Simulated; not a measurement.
# Magnetic order in a calculation of GdBi₂BrO₄

GdBi₂BrO₄ in the tetragonal space group P4/mmm. Collinear spins, PBEsol+U. Red arrows stand for moments up, blue ones for moments down; the arrows' direction in space is only a way to draw them. Other atoms are drawn small. Thin lines mark a cell that repeats in the calculation.

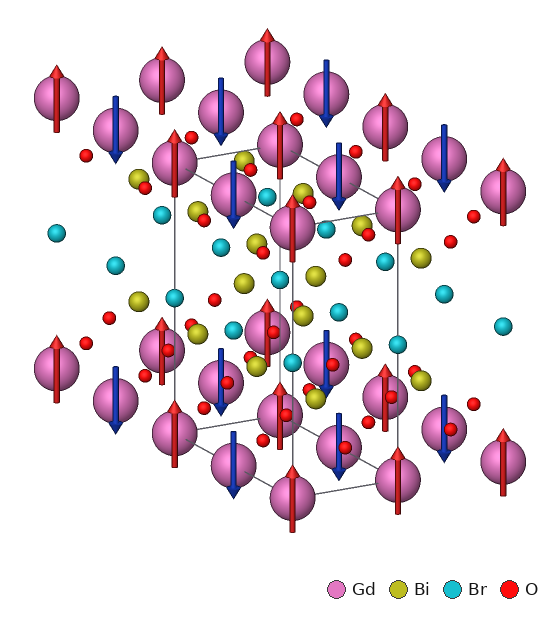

The Gd atoms carry 6.89 μB each, as the program attributes them to the atoms. Counted once each, as many moments point up as down, so the order is antiferromagnetic; the picture shows some atoms more than once. Seen from any one Gd atom, of the 4 Gd at 3.90 Å, 2 are parallel and 2 antiparallel; all four Gd at 5.51 Å are antiparallel. One run doesn't tell whether another order has a lower energy.

Measured cost: 36 s on 4 threads of Arm Neoverse V1, shared host (SCF, PBEsol+U, spin-polarised, GdBi2BrO4, 16 atoms, k-mesh 8×4×4, cutoff 420 eV).
